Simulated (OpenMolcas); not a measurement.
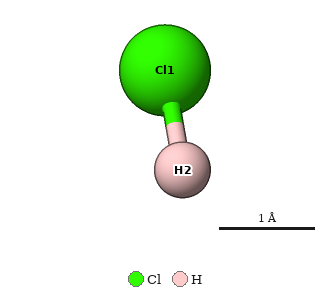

The structure as given in the input (ball-and-stick view, seen at an oblique angle; atoms are numbered from 1 in the order of the input). Bond lengths as drawn: Cl–H 1.28 Å.

## Geometry relaxation of HCl (part 1 of 4)

HCl, SMILES Cl, computed with PBE0/def2-SVP, RKS (OpenMolcas 26.06).

The geometry comes from this level: PBE0-D4/def2-TZVP.

### The input
```
* ClH Kohn-Sham DFT
&GATEWAY
BasLib
$CurrDir
Coord
input.xyz
Basis
def2-SVP
Group
NoSym
>>> EXPORT MOLCAS_MAXITER=50
>>> Do While
&SEWARD
&SCF
KSDFT
PBE0
PrOrbitals
0
&SLAPAF
>>> EndDo
>>> COPY $Project.Opt.xyz $CurrDir/final.xyz
>>> COPY $Project.slapaf.h5 $CurrDir/final.slapaf.h5
&MCKINLEY
```

### File input.xyz
```
2

Cl     0.546000    -0.178500     0.280800
H     -0.546000     0.178500    -0.280800
```

Machine: 1 thread of AMD EPYC (Zen 3), 192 GiB of memory available, shared host.

Launch command:
```bash
export MOLCAS_MEM=1860
pymolcas mol.input > mol.log
```

### What the program printed
```
--- Start Module: gateway ---

                                              &GATEWAY

                       available to each process: 1.9 GB of memory, 1 thread

 Basis Set     1 Label: CL.DEF2-SVP
 Basis set is read from library:.
 basistype.tbl is not found

 Basis Set     2 Label: H.DEF2-SVP
 Basis set is read from library:.
 basistype.tbl is not found

++    Symmetry information:
      ---------------------

                    Character Table for C1

                             E
                    a        1  x, y, xy, Rz, z, xz, Ry, yz, Rx, I
--

++    Basis set information:
      ----------------------

      Basis set label: CL.DEF2-SVP.........

      Electronic valence basis set:
      ------------------
      Associated Effective Charge  17.000000 au
      Associated Actual Charge     17.000000 au
      Nuclear Model: Point charge

      Shell  nPrim  nBasis  Cartesian Spherical Contaminant
         s      10       4        X
         p       7       3        X
         d       1       1                 X

      Basis set label: H.DEF2-SVP.........

      Electronic valence basis set:
      ------------------
      Associated Effective Charge   1.000000 au
      Associated Actual Charge      1.000000 au
      Nuclear Model: Point charge

      Shell  nPrim  nBasis  Cartesian Spherical Contaminant
         s       4       2        X
         p       1       1        X
--

++    Molecular structure info:
      -------------------------

                    ************************************************
                    **** Cartesian Coordinates / bohr, angstrom ****
                    ************************************************

     Center  Label                x              y              z                     x              y              z
        1      CL1              1.031790      -0.337316       0.530635              0.546000      -0.178500       0.280800
        2      H2              -1.031790       0.337316      -0.530635             -0.546000       0.178500      -0.280800
--

            Nuclear Potential Energy              7.03477695 au

--- Stop Module: gateway /rc=_RC_ALL_IS_WELL_ ---

>>> EXPORT MOLCAS_MAXITER = 50

--- Start Module: seward ---

                                              &SEWARD

                       available to each process: 1.9 GB of memory, 1 thread

               SEWARD will generate:
                  Multipole Moment integrals up to order  2
                  Kinetic Energy integrals
                  Nuclear Attraction integrals (point charge)
                  One-Electron Hamiltonian integrals
                  Velocity integrals
                  Orbital angular momentum around (  0.9740  -0.3184   0.5009 )
                  Velocity quadrupole around (  0.9740  -0.3184   0.5009 )
                  Two-Electron Repulsion integrals

                   Integrals are discarded if absolute value <: 1.00E-14
                   Integral cutoff threshold is set to       <: 1.00E-16

            Nuclear Potential Energy              7.03477695 au

      Basis set specifications :
      Symmetry species         a
      Basis functions           23

--- Stop Module: seward /rc=_RC_ALL_IS_WELL_ ---
--- Module seward spent 1 second ---

--- Start Module: scf ---

                                                &SCF

                       available to each process: 1.9 GB of memory, 1 thread

 ###############################################################################
 ###     Minimized-density-differences option turned off!                    ###
 ###############################################################################
++    Input section:
      --------------

      Header of the integral files:

      Cartesian coordinates in angstrom:
      -----------------------------------------------------
      No.  Label        X            Y            Z
      -----------------------------------------------------
       1   CL1        0.54600000  -0.17850000   0.28080000
       2   H2        -0.54600000   0.17850000  -0.28080000
      -----------------------------------------------------
      Nuclear repulsion energy =    7.03477695
--

++    Orbital specifications:
      -----------------------

      Symmetry species               1
                                     a
      Frozen orbitals                0
      Occupied orbitals              9
      Secondary orbitals            14
      Deleted orbitals               0
      Total number of orbitals      23
      Number of basis functions     23
--

      Molecular charge                           0.000

      Numerical integration parameters
      --------------------------------
      Radial quadrature type:                         MHL
      Size of radial grid:                            75
      Lebedev angular grid:                           29
      Angular grid pruned with the crowding factor:  3.00E+00
                                 and fading factor:  6.00E+00
      Screening threshold for integral computation:   1.00E-11
      Radial quadrature accuracy:                     1.00E-25
      Maximum batch size:                             128
      AO values are stored on disk
      The same grid will be used for all iterations.

      DFT functional specifications
      -----------------------------
      Using Libxc version: 6.2.2
      Please cite the following reference:
      S. Lehtola, C. Steigemann, M. J.T. Oliveira, and M. A.L. Marques.,  SoftwareX 7, 1–5 (2018) doi:10.1016/j.softx.2017.11.002

      * PBEH (PBE0)

++    Optimization specifications:
      ----------------------------

      SCF Algorithm: Conventional
      D(i)-D(i-1) density differences are used
      Number of density matrices in core                 5
      Maximum number of NDDO SCF iterations            400
      Maximum number of HF SCF iterations              400
      Threshold for SCF energy change             1.00E-09
      Threshold for density matrix                1.00E-04
      Threshold for Fock matrix                   1.50E-04
      Threshold for linear dependence             1.00E-09
      Threshold at which DIIS is turned on        1.50E-01
      Maximum depth in the DIIS procedure                5
      Maximum depth in the BFGS Hessian update          30
      Threshold at which QNR/C2DIIS is turned on  7.50E-02
      Threshold for Norm(delta) (QNR/C2DIIS)      1.00E-03
      All orbitals punched on: SCFORB
--

      Input vectors read from INPORB
      Orbital file label: *Guess orbitals

++ Convergence information
                                   PBE0       iterations: Energy and convergence statistics

Iter     Tot. PBE0       One-elec.       Two-elec.     Energy      Max Dij or  Max Fij      DNorm      TNorm      AccCon     Time
         Energy          Energy          Energy        Change      Delta Norm                                                in Sec.
   1  -460.435190546  -670.377714165   202.907746670   0.00E+00    2.35E-01*   1.21E-01*    6.43E+00   9.23E+01   None         0.
   2  -460.486533286  -671.940620778   204.419310544  -5.13E-02*   1.09E-01*   5.76E-02*    8.56E-01   9.28E+01   EDIIS        0.
   3  -460.494704085  -671.225478315   203.695997282  -8.17E-03*   7.90E-03*   2.35E-02*    4.46E-01   9.25E+01   c2DIIS       0.
   4  -460.502036279  -671.335811415   203.798998189  -7.33E-03*   6.07E-03*   2.18E-03*    5.50E-02   9.26E+01   QNRc2DIIS    0.
   5  -460.502049702  -671.473230116   203.936403466  -1.34E-05*   2.68E-03*   1.68E-03*    3.12E-02   9.26E+01   QNRc2DIIS    0.
   6  -460.502071578  -671.416207315   203.879358789  -2.19E-05*   1.16E-04    7.16E-05     1.37E-02   9.26E+01   QNRc2DIIS    0.
   7  -460.502071609  -671.414482168   203.877633611  -3.13E-08*   1.96E-05    1.31E-05     5.07E-04   9.26E+01   QNRc2DIIS    0.
   8  -460.502071610  -671.414783256   203.877934698  -1.27E-09*   6.49E-07    4.72E-07     8.34E-05   9.26E+01   QNRc2DIIS    0.
   9  -460.502071610  -671.414785783   203.877937225  -2.84E-13    4.06E-08    2.06E-08     3.42E-06   9.26E+01   QNRc2DIIS    0.

       Convergence after   9 Iterations
--

 *****************************************************************************************************************************
 *                                             SCF/KS-DFT Program, Final results                                             *
 *                                                       Final Results                                                       *
 *****************************************************************************************************************************

::    Total KS-DFT energy                            -460.5020716102
      One-electron energy                            -671.4147857830
      Two-electron energy                             203.8779372247
      Nuclear repulsion energy                          7.0347769481
      Kinetic energy (interpolated)                   459.6846348050
      Virial theorem                                    1.0017782557
      Total spin, S(S+1)                                0.0000000000
      Total spin, S                                     0.0000000000
      Max non-diagonal density matrix element           0.0000000625
      Max non-diagonal Fock matrix element              0.0000000037

      No orbitals printed

++    Molecular charges:
      ------------------

      Mulliken charges per centre
      ---------------------------

                CL1     H2
      Total   17.1511  0.8489

      N-E     -0.1511  0.1511

      Total electronic charge=   18.000000

      Total            charge=   -0.000000
--

++    Molecular properties:
      ---------------------

      Charge (e):
                      =   -0.0000
      Dipole Moment (debye):
      Origin of the operator (angstrom)=    0.5154   -0.1685    0.2651
                   X= -1.1712E+00               Y=  3.8289E-01               Z= -6.0233E-01           Total=  1.3715E+00
      Quadrupole Moment (debye*angstrom):
      Origin of the operator (angstrom)=    0.5154   -0.1685    0.2651
                  XX= -1.0925E+01              XY= -8.0915E-01              XZ=  1.2729E+00              YY= -1.3135E+01
                  YZ= -4.1613E-01              ZZ= -1.2745E+01
      In traceless form (debye*angstrom)
                  XX=  2.0155E+00              XY= -1.2137E+00              XZ=  1.9093E+00              YY= -1.3003E+00
                  YZ= -6.2420E-01              ZZ= -7.1516E-01
--

--- Stop Module: scf /rc=_RC_ALL_IS_WELL_ ---
--- Module scf spent 2 seconds ---

--- Start Module: slapaf ---

                                              &SLAPAF

                       available to each process: 1.9 GB of memory, 1 thread

--- Stop Module: slapaf /rc=_RC_INVOKED_OTHER_MODULE_ ---

--- Start Module: alaska ---

                                              &ALASKA

                       available to each process: 1.9 GB of memory, 1 thread

                     Threshold for contributions to the gradient: 1.000E-07

                    ********************************************
                    * Symmetry Adapted Cartesian Displacements *
                    ********************************************

           Irreducible representation : a
           Basis function(s) of irrep: x, y, xy, Rz, z, xz, Ry, yz, Rx, I

 Basis Label        Type   Center Phase
   1   CL1          x         1     1
   2   CL1          y         1     1
   3   CL1          z         1     1
   4   H2           x         2     1
   5   H2           y         2     1
   6   H2           z         2     1

                     No automatic utilization of translational and rotational invariance of the energy is employed.

 Rotational correction to the DFT gradient is turned off due to close-to-degeneracy problems!

 DFT contribution computed for a moving grid.

 Conventional ERI gradients!

 **************************************************
 *              Molecular gradients               *
 **************************************************

  Irreducible representation: a
 ------------------------------------------------------------------------------------------
                              X                       Y                       Z
 ------------------------------------------------------------------------------------------
  CL1              -3.50021624842700E-03    1.14430146603239E-03   -1.80011121420698E-03
  H2                3.50021624842700E-03   -1.14430146603239E-03    1.80011121420787E-03
 ------------------------------------------------------------------------------------------

--- Stop Module: alaska /rc=_RC_ALL_IS_WELL_ ---

--- Start Module: slapaf ---

                                              &SLAPAF

                       available to each process: 1.9 GB of memory, 1 thread

++       Slapaf input parameters:
         ------------------------

 Maximum number of iterations:                50
 Convergence test a la Schlegel.
 Convergence criterion on gradient/para.<=: 3.0E-04
 Convergence criterion on step/parameter<=: 3.0E-04
 Convergence criterion on energy change <=: 0.0E+00
 Parameters for step-restricted optimization
 Maximum step length (initial seed):       3.00E-01

 -RFO activated with parameters:
   Maximum number of data points used in RFO:      5
 Line search is performed

 -Optimization for minimum.
  Optimization method: RS-RFO.

 -Initial Hessian guessed by Hessian Model Function (HMF).
  HMF augmented with weak interactions.

 -Hessian update method: Broyden-Fletcher-Goldfarb-Shanno
  Maximum number of points in Hessian update:  5

 -Relaxation will be done on non-redundant internal coordinates, based on
  force constant weighted redundant internal coordinates.

--

 ******************************************
 * Statistics of the internal coordinates *
 ******************************************
 Translations and Rotations:         0
 Bonds                     :         1
 Angles                    :         0
 Torsions                  :         0
 Out-of-plane angles       :         0
```

Cost: the OpenMolcas run behind this (2 atoms in its input) took 23 s of wall time on one thread of AMD EPYC 7R43 (Zen 3). The machine was shared with other jobs.
